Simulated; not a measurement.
# Electron bands of GaSe, by element

A single layer of GaSe with a hexagonal cell, 4.9 Å from its lowest to its highest nuclei, with a = 3.742 Å in the plane. Computed with PBE and spin–orbit coupling (a plane-wave cutoff of 420 eV and 12 × 12 × 1 k-points). The size of the dots shows how much of each state lies on each element, as shares of the weight projected on atoms.

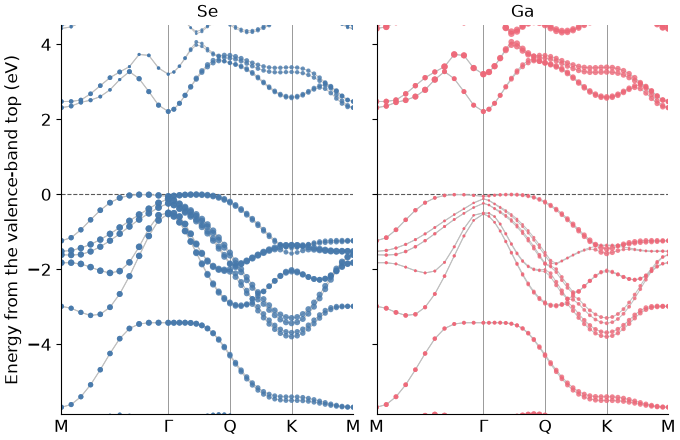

At the valence-band top, between Γ and Q (about 45 % of the way from Γ), 76 % of the weight lies on Se and 24 % on Ga. At the conduction-band bottom, at Γ, 52 % of the weight lies on Ga and 48 % on Se. Along this path the valence-band top lies between Γ and Q (about 45 % of the way from Γ) and the conduction-band bottom at Γ. That makes an indirect gap of 2.21 eV. Vertical transitions start at 2.26 eV, at Γ. Another maximum, between Γ and M (about 27 % of the way from Γ), lies only 8 meV lower. PBE as a rule gives too small a gap, so the measured one is probably larger.

Cost of the run (SCF and bands, PBE, spin-orbit, GaSe, 4 atoms, k-mesh 12×12×1, cutoff 420 eV): 3 min of wall time on 4 threads of Arm Neoverse V2, shared host.
